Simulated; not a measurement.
# How NbC expands on heating

Niobocarbide (NbC), cubic, space group Fm3̄m (No. 225); a = 4.450 Å. Computed with PBEsol phonons from the program in the quasi-harmonic approximation.

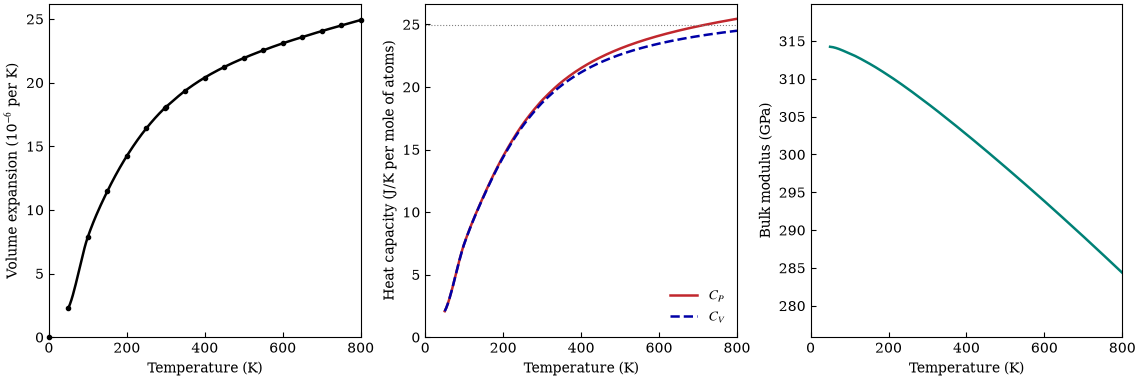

At 300 K the volume grows by 18.1 × 10⁻⁶ per kelvin, which is 6.0 × 10⁻⁶ for a length. At 800 K the heat capacity at constant pressure exceeds that at constant volume by 1.0 J/K per mole of atoms. The bulk modulus falls from 314 GPa near 0 K to 284 GPa at 800 K. These are quasi-harmonic values: phonons at several volumes, no other anharmonic effects.

Measured cost: 14 min on 8 threads of Arm Neoverse V1, shared host (DFPT phonons and thermal expansion, PBEsol, NbC, 2 atoms, k-mesh 16×16×16, cutoff 487.2 eV, q-mesh 4×4×4).
